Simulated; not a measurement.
# How the atoms sit in Rh₂S₃

Rh₂S₃ (space group R3̄c, No. 167); a = 5.936 Å and c = 15.612 Å. Cell and atoms were relaxed with PBEsol.

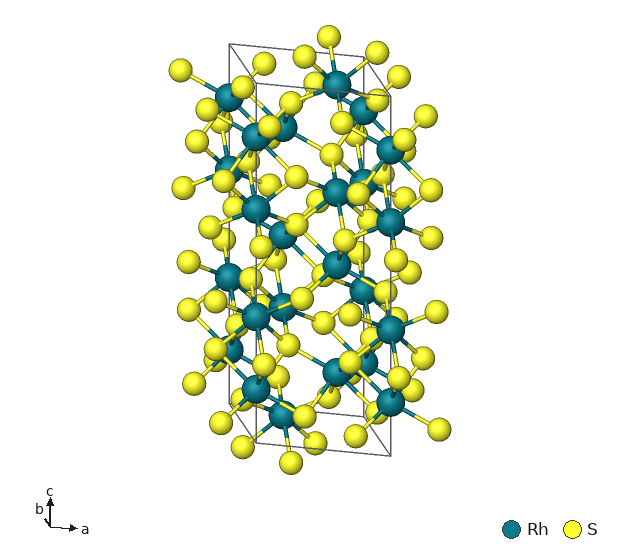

The frame is the conventional cell. Atoms beyond the cell are drawn where they complete the neighbours of those inside.

## Read from the plot

1. How many S atoms surround each Rh, and how far away?
2. And seen from S: to which atoms is it bound?
3. Which formula do these two numbers give?

## Answers

1. Six S, 2.33–2.37 Å away.
2. To four Rh.
3. Each Rh has 6 bonds to S and each S has 4 to Rh, so there are 6/4 S for each Rh: Rh₂S₃.

Whether Rh₂S₃ takes this structure at room conditions isn't tested here.

Measured cost: 89 s on 1 thread of Arm Neoverse V1, shared host (cell relaxation, PBEsol, Rh2S3, 10 atoms, k-mesh 6×6×6, cutoff 420 eV).
